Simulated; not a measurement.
**Geometry relaxation of Rb$_{4}$SiH$_{3}$ (part 1 of 3)**

Rb$_{4}$SiH$_{3}$ (slab, 8 atoms in the cell), computed with DFT PBE, scalar-relativistic, plane waves, PAW, spin-polarised.

The structure derives from a Materials Project entry. The input holds or restrains some coordinates. Forces given for the steps count only the free coordinates. It belongs to a series of runs on one base structure; here: SiH3 at a hollow Rb-Rb-Rb site, atoms relaxed.

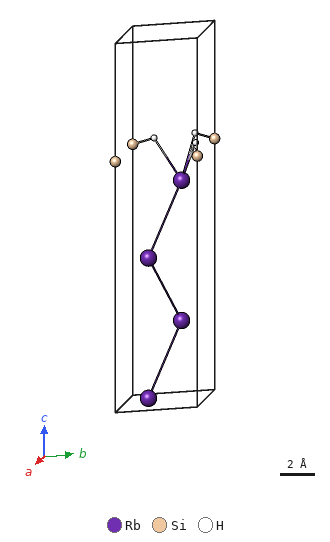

**Figure 1.** The starting structure (ball-and-stick view of the cell of the calculation, with the vacuum cut short, seen slightly off an axis). An atom can appear more than once, as a periodic image.

## Input
```yaml
crystal:
  lattice:
    - [5.08820698, 0.0, 0.0]
    - [-2.54410349, 4.4065165, 0.0]
    - [0.0, 0.0, 32.2126971285]
  atoms:
    - { symbol: Rb, position: [0.66666667, 0.33333334, 0.2638711054] }
    - { symbol: Rb, position: [0.33333333, 0.66666666, 0.3949072935] }
    - { symbol: Rb, position: [0.66666667, 0.33333334, 0.5259434815] }
    - { symbol: Rb, position: [0.33333333, 0.66666666, 0.6569796696] }
    - { symbol: Si, position: [0.9999999967, 0.9999999933, 0.7203087349], spin: 1.0 }
    - { symbol: H, position: [0.221139272, 0.3081645897, 0.7361288946] }
    - { symbol: H, position: [0.6918354006, 0.9129746724, 0.7361288946] }
    - { symbol: H, position: [0.0870253174, 0.7788607179, 0.7361288946] }
basis:
  ecutwfc: 600.0
  fft_grid_basis: typed
kpoints:
  mp_grid: { grid: [6, 6, 1] }
hamiltonian:
  xc: pbe
  pseudopotentials: { kind: paw }
scf:
  occupations: { method: gaussian, width: 0.1 }
output:
  forces: true
  eigenvalues: true
  populations: true
efield:
  axis: 3
  dipole_correction: true
  ramp_width: 0.04
magnetization:
  spin_polarized: true
relax:
  adjacent_minimum: "off"
  f_tol: 0.04
  max_steps: 40
  constraints: [{ sites: [0, 1] }]
```

Machine: 1 thread of Arm Neoverse N1, 98 GiB of memory available, shared host.

Launched with:
```bash
dft run input.yaml --threads 1 --pin off --max-ram 2211MiB --backend cpu --events-out ev --progress --plain --runs-dir out
```

## The program's output
```
Engine: dft, aarch64-unknown-linux-gnu
Pseudopotentials: kind: paw
Pseudopotential: Rb, paw, valence charge 9, recommended cutoff 420 eV (normal), Rb.paw
Pseudopotential: Si, paw, valence charge 4, recommended cutoff 420 eV (normal), Si.paw
Pseudopotential: H, paw, valence charge 1, recommended cutoff 420 eV (normal), H.paw
Functional definition: PBE
  parameter kappa = 0.804
  parameter beta = 0.06672455060314922
  exchange = pbe_x(kappa = kappa, mu = beta*pi^2/3)
  correlation = pbe_c(beta = beta)
Crystal: 8 atoms, lattice volume = 722.250 Å³
Basis set: ecut = 600 eV, 24027 PW (Γ), exchange–correlation on 90×90×540 points (8 copies of the dense FFT grid, shifted against one another)
Bands: 30, of which v1, the nominal top of the filled ones, is band 22 counted from 1 (21 counted from 0)
Symmetry: 3 space group operations
k-points: 8 of 36 (time reversal used)
Non-local potential: Rb, projectors of the file, l = 0: 3, l = 1: 2, l = 2: 2
Non-local potential: Si, projectors of the file, l = 0: 2, l = 1: 2, l = 2: 2
Non-local potential: H, projectors of the file, l = 0: 2, l = 1: 1
PAW form: soft (Blöchl's): semilocal exchange-correlation on the pseudo side does not see the compensation charge
PAW one-centre angular grid: Rb, 110 points (default); XC on 64 Gauss nodes
PAW one-centre angular grid: Si, 110 points (default); XC on 64 Gauss nodes
PAW one-centre angular grid: H, 110 points (default); XC on 64 Gauss nodes
Initial density: superposition of atomic densities (neutral atoms: chi_scale 0, normalization atom)
Starting moments: Σ|m| = 1 μB on 1 of 8 sites
Initial wavefunctions: pseudopotential atomic-orbital guess
Functional: x = pbe(κ = 0.804, μ = 0.2195149727645171), c = pbe(β = 0.06672455060314922)
SCF iter   1: F=—  HF=-13754.697573 eV  |F-HF|=—  |Δ(HF+E_count)|=         —  Δρ=1.33e-2 (↑1.04e-2 ↓1.33e-2)  dr2=2.22e1  dr2_m=5.69e-2  M=0.457 μB ∫|m|=0.512 μB  β_m=0.30  ethr=3.10e-3  p=0.000 e·Å  D=1.05e-8 V/Å  ΔV_dip=-0.00 eV  dr2_dipole=1.47e1  V_vac-E_F(+/−)=3.24/3.24 eV  ⟨swp⟩=11.7  Hψ=3168  notcnv=0
efield: sawtooth ramp at fractional position 0.9800 (placed from the atoms, in the widest stretch of the axis that holds none; the zero of the levels goes with the place), width 0.0400; the density the first Hamiltonian is built on has a dipole p = 0.000 e·Å; the dipole correction subtracts the counter field D = 1.05e-8 V/Å, which shifts the + side's vacuum level by -0.00 eV against the − side's; the planar-averaged density in the ramp window peaks in size at 1.9e-7 e/Å³
preconditioner: auto → LDOS  [metal: Δε(μ)=0.053 eV  Ē_g=2.464 eV  σ=0.100 eV  W_gap=0.29  n_scr=70 (ndim 8)  ℏωp=2.8 eV  f_vac=0.387  D(μ)=3.94/eV (n_scr^D=10)]
spin=Collinear: LDOS preconditioning applied to the charge; magnetization (m = ρ↑ − ρ↓) channel mixes plain (no charge-response kernel on spin).
SCF iter   2: F=—  HF=-13753.658311 eV  |F-HF|=—  |Δ(HF+E_count)|=    1.04e0  Δρ=9.41e-3 (↑7.11e-3 ↓9.41e-3)  dr2=5.98e0  dr2_m=4.40e-2  M=0.081 μB ∫|m|=0.182 μB  β_m=0.30  ethr=3.10e-3  p=-0.055 e·Å  D=-1.37e-2 V/Å  ΔV_dip=0.44 eV  dr2_dipole=3.11e0  V_vac-E_F(+/−)=3.14/2.70 eV  ⟨swp⟩=2.9  Hψ=792  notcnv=0  defer=20  κ⁻¹=1.0e0(r=1)
SCF iter   3: F=—  HF=-13752.843699 eV  |F-HF|=—  |Δ(HF+E_count)|=   8.15e-1  Δρ=4.66e-3 (↑3.15e-3 ↓4.66e-3)  dr2=2.22e0  dr2_m=2.33e-2  M=0.007 μB ∫|m|=0.121 μB  β_m=0.30  ethr=3.10e-3  p=-0.104 e·Å  D=-2.62e-2 V/Å  ΔV_dip=0.84 eV  dr2_dipole=9.29e-1  V_vac-E_F(+/−)=3.16/2.32 eV  ⟨swp⟩=3.4  Hψ=1047  notcnv=0  defer=20  κ⁻¹=3.6e-2(r=2)
SCF iter   4: F=—  HF=-13752.431612 eV  |F-HF|=—  |Δ(HF+E_count)|=   4.12e-1  Δρ=2.25e-3 (↑1.94e-3 ↓2.25e-3)  dr2=8.66e-1  dr2_m=1.13e-2  M=0.002 μB ∫|m|=0.104 μB  β_m=0.30  ethr=3.10e-3  p=-0.229 e·Å  D=-5.74e-2 V/Å  ΔV_dip=1.85 eV  dr2_dipole=2.41e-1  V_vac-E_F(+/−)=3.99/2.14 eV  ⟨swp⟩=3.1  Hψ=822  notcnv=0  defer=34  κ⁻¹=7.8e-3(r=3)
SCF iter   5: F=—  HF=-13752.323591 eV  |F-HF|=—  |Δ(HF+E_count)|=   1.08e-1  Δρ=1.38e-3 (↑1.38e-3 ↓1.38e-3)  dr2=2.29e-1  dr2_m=5.67e-3  M=0.000 μB ∫|m|=0.092 μB  β_m=0.30  ethr=2.01e-3  p=-0.331 e·Å  D=-8.29e-2 V/Å  ΔV_dip=2.67 eV  dr2_dipole=4.90e-2  V_vac-E_F(+/−)=4.87/2.20 eV  ⟨swp⟩=3.6  Hψ=744  notcnv=0  defer=31  κ⁻¹=5.6e-4(r=4)
SCF iter   6: F=—  HF=-13752.318824 eV  |F-HF|=—  |Δ(HF+E_count)|=   4.77e-3  Δρ=1.14e-3 (↑1.06e-3 ↓1.14e-3)  dr2=4.75e-1  dr2_m=1.81e-3  M=0.096 μB ∫|m|=0.153 μB  β_m=0.30  ethr=5.33e-4  p=-0.387 e·Å  D=-9.69e-2 V/Å  ΔV_dip=3.12 eV  dr2_dipole=3.03e-1  V_vac-E_F(+/−)=5.34/2.22 eV  ⟨swp⟩=3.7  Hψ=894  notcnv=0  defer=36  κ⁻¹=1.0e-4(r=5)
SCF iter   7: F=—  HF=-13752.311331 eV  |F-HF|=—  |Δ(HF+E_count)|=   7.49e-3  Δρ=8.67e-4 (↑8.67e-4 ↓7.00e-4)  dr2=6.92e-2  dr2_m=1.30e-3  M=0.046 μB ∫|m|=0.109 μB  β_m=0.30  ethr=5.33e-4  p=-0.374 e·Å  D=-9.36e-2 V/Å  ΔV_dip=3.02 eV  dr2_dipole=2.75e-2  V_vac-E_F(+/−)=5.29/2.27 eV  ⟨swp⟩=1.0  Hψ=483  notcnv=0  defer=36  κ⁻¹=7.0e-5(r=6)
SCF iter   8: F=—  HF=-13752.311922 eV  |F-HF|=—  |Δ(HF+E_count)|=   5.91e-4  Δρ=5.93e-4 (↑5.93e-4 ↓5.30e-4)  dr2=4.01e-2  dr2_m=1.36e-3  M=0.002 μB ∫|m|=0.067 μB  β_m=0.30  ethr=1.61e-4  p=-0.339 e·Å  D=-8.50e-2 V/Å  ΔV_dip=2.74 eV  dr2_dipole=2.28e-2  V_vac-E_F(+/−)=5.00/2.26 eV  ⟨swp⟩=2.0  Hψ=511  notcnv=0  defer=36
Mixer restart at iter 8: flushing history
spin-set hold released at iteration 8 (site moments contracting): the magnetisation degrees of freedom join the quasi-Newton model from the next iteration; the mixer history was flushed
SCF iter   9: F=—  HF=-13752.310531 eV  |F-HF|=—  |Δ(HF+E_count)|=   1.39e-3  Δρ=4.82e-4 (↑4.82e-4 ↓3.39e-4)  dr2=5.42e-3  dr2_m=6.67e-4  M=0.008 μB ∫|m|=0.063 μB  β_m=0.41  ethr=9.32e-5  p=-0.358 e·Å  D=-8.97e-2 V/Å  ΔV_dip=2.89 eV  dr2_dipole=2.80e-4  V_vac-E_F(+/−)=5.15/2.26 eV  ⟨swp⟩=1.1  Hψ=566  notcnv=0  defer=38
density mixer auto → msr1: a metal under ldos (density of states about μ 0.84 of a free-electron gas's, 70 screened modes)
SCF iter  10: F=—  HF=-13752.312324 eV  |F-HF|=—  |Δ(HF+E_count)|=   1.79e-3  Δρ=3.00e-4 (↑3.00e-4 ↓1.92e-4)  dr2=2.76e-3  dr2_m=2.32e-4  M=0.011 μB ∫|m|=0.051 μB  β_m=0.70  ethr=1.26e-5  p=-0.361 e·Å  D=-9.04e-2 V/Å  ΔV_dip=2.91 eV  dr2_dipole=1.02e-3  V_vac-E_F(+/−)=5.18/2.27 eV  ⟨swp⟩=2.0  Hψ=511  notcnv=0  defer=38
SCF iter  11: F=—  HF=-13752.313505 eV  |F-HF|=—  |Δ(HF+E_count)|=   1.18e-3  Δρ=1.29e-4 (↑1.29e-4 ↓1.03e-4)  dr2=1.34e-3  dr2_m=6.12e-5  M=0.004 μB ∫|m|=0.030 μB  β_m=0.65  ethr=6.43e-6  p=-0.358 e·Å  D=-8.98e-2 V/Å  ΔV_dip=2.89 eV  dr2_dipole=3.71e-4  V_vac-E_F(+/−)=5.17/2.27 eV  ⟨swp⟩=2.0  Hψ=523  notcnv=0  defer=38
SCF iter  12: F=—  HF=-13752.313649 eV  |F-HF|=—  |Δ(HF+E_count)|=   1.44e-4  Δρ=6.69e-5 (↑5.08e-5 ↓6.69e-5)  dr2=4.77e-4  dr2_m=1.95e-5  M=0.003 μB ∫|m|=0.020 μB  β_m=0.72  ethr=3.12e-6  p=-0.357 e·Å  D=-8.95e-2 V/Å  ΔV_dip=2.88 eV  dr2_dipole=1.96e-4  V_vac-E_F(+/−)=5.16/2.27 eV  ⟨swp⟩=2.0  Hψ=497  notcnv=0  defer=38
SCF iter  13: F=—  HF=-13752.313690 eV  |F-HF|=—  |Δ(HF+E_count)|=   4.10e-5  Δρ=3.00e-5 (↑3.00e-5 ↓2.83e-5)  dr2=2.11e-5  dr2_m=5.30e-6  M=0.002 μB ∫|m|=0.014 μB  β_m=0.82  ethr=9.30e-8  p=-0.357 e·Å  D=-8.95e-2 V/Å  ΔV_dip=2.88 eV  dr2_dipole=1.51e-5  V_vac-E_F(+/−)=5.16/2.28 eV  ⟨swp⟩=18.8  Hψ=4217  notcnv=0
SCF iter  14: F=—  HF=-13752.313719 eV  |F-HF|=—  |Δ(HF+E_count)|=   2.83e-5  Δρ=1.70e-5 (↑1.70e-5 ↓9.08e-6)  dr2=3.01e-5  dr2_m=1.01e-6  M=0.001 μB ∫|m|=0.008 μB  β_m=0.91  ethr=4.91e-8  p=-0.358 e·Å  D=-8.97e-2 V/Å  ΔV_dip=2.89 eV  dr2_dipole=2.27e-5  V_vac-E_F(+/−)=5.17/2.28 eV  ⟨swp⟩=8.2  Hψ=1894  notcnv=0
SCF iter  15: F=—  HF=-13752.313724 eV  |F-HF|=—  |Δ(HF+E_count)|=   5.45e-6  Δρ=9.04e-6 (↑7.42e-6 ↓9.04e-6)  dr2=1.89e-6  dr2_m=2.62e-7  M=0.001 μB ∫|m|=0.004 μB  β_m=0.78  ethr=4.91e-8  p=-0.358 e·Å  D=-8.96e-2 V/Å  ΔV_dip=2.89 eV  dr2_dipole=9.18e-9  V_vac-E_F(+/−)=5.17/2.28 eV  ⟨swp⟩=6.6  Hψ=1777  notcnv=0
SCF iter  16: F=—  HF=-13752.313726 eV  |F-HF|=—  |Δ(HF+E_count)|=   1.68e-6  Δρ=4.85e-6 (↑2.39e-6 ↓4.85e-6)  dr2=1.79e-6  dr2_m=5.98e-8  M=0.001 μB ∫|m|=0.003 μB  β_m=0.78  ethr=4.38e-9  p=-0.358 e·Å  D=-8.96e-2 V/Å  ΔV_dip=2.89 eV  dr2_dipole=1.01e-6  V_vac-E_F(+/−)=5.16/2.28 eV  ⟨swp⟩=5.9  Hψ=1692  notcnv=0
SCF iter  17: F=—  HF=-13752.313726 eV  |F-HF|=—  |Δ(HF+E_count)|=   4.74e-7  Δρ=2.61e-6 (↑1.17e-6 ↓2.61e-6)  dr2=3.98e-7  dr2_m=1.99e-8  M=0.001 μB ∫|m|=0.002 μB  β_m=0.78  ethr=4.16e-9  p=-0.358 e·Å  D=-8.96e-2 V/Å  ΔV_dip=2.89 eV  dr2_dipole=1.89e-7  V_vac-E_F(+/−)=5.17/2.28 eV  ⟨swp⟩=4.7  Hψ=1300  notcnv=0
SCF iter  18: F=-13752.313726 eV  HF=-13752.313726 eV  |F-HF|=1.14e-8  |Δ(HF+E_count)|=   2.00e-7  Δρ=7.57e-7 (↑5.84e-7 ↓7.57e-7)  dr2=8.97e-9  dr2_m=2.79e-9  M=0.000 μB ∫|m|=0.001 μB  ethr=9.25e-10  p=-0.358 e·Å  D=-8.96e-2 V/Å  ΔV_dip=2.89 eV  dr2_dipole=1.37e-9  V_vac-E_F(+/−)=5.17/2.28 eV  ⟨swp⟩=4.1  Hψ=1298  notcnv=0
WARN: the starting moments were not kept: the SCF closed with an absolute magnetisation of 8.8e-4 μB, where they sum to 1 μB in size (1 site). That is at most 0.1 of that sum. Measured as dr2_m measures the in/out step, that magnetisation stands 1.4e-8 eV from none, at or under the dr2_threshold of 4.0e-5 eV: it is no larger than a step whose dr2_m would equal this threshold. The system may hold no moment; this SCF shows only that its start led to no more than that. To try another start: raise the starting moments (crystal.atoms[].spin, magnetization.per_species, magnetization.initial_magnetization, or on a non-collinear deck that types none of these the spinor_matrix: blocks that start its atoms; where the total moment is fixed, keep their sum and leave initial_magnetization as it is; typed ones take the place of any that the run laid by itself, positive ones on a crystal's lanthanoids without a Hubbard term where scf.initial_density.shell_occupations: [] is typed) or, if the notice of its spin-set hold's release reads "site moments contracting" or "site moments show no strong build", lengthen the hold (scf.mixing.spin_hold: { on: { confirm: 4 } }). Each may lead to a state that holds a moment. A second SCF, from the converged charge density, with the starting moments and any scf.initial_density.shell_occupations laid on it anew, would have followed, and was not run: the deck does not ask for one (magnetization.retry_lost_moments is false, the default). To let it run, set magnetization.retry_lost_moments: true and run the deck again, where that key's refused combinations let it; where memory then withholds it, that run's warning says so.
SCF 1 converged in 18 iterations: F = -13752.313726 eV  dr2 = 8.97e-9
  greatest PAW one-centre occupation: 0.975 electrons in one spin orbital (limit 2), on the Rb atom at site 2 (counted from 0), in its partial waves of l = 0
relax step   1: F+E_penalty+E_count = -13752.31372633 eV  Δ(F+E_penalty+E_count) = +0.000e0 eV  max|allowed force component| = 1.420e0 eV/Å  Δτ_max = 0.0000 Å  (18 SCF iters, dr2 threshold 4.00e-5 eV, accepted)
Initial density: handed on by an earlier stage of this run
Starting moments: Σ|m| = 1 μB on 1 of 8 sites; this step starts from the density that it was given
Initial wavefunctions: those handed on with the density
iter 1 solved again at ethr=3.36e-4 eV; its pass at ethr=3.10e-3 eV (dr2=1.45e-1 eV) is discarded
```

Time and hardware: the PBE relaxation behind this (8 atoms in its input) took 15 min (wall time) on one thread of Arm Neoverse N1. The machine was shared with other jobs. The program was a development build.
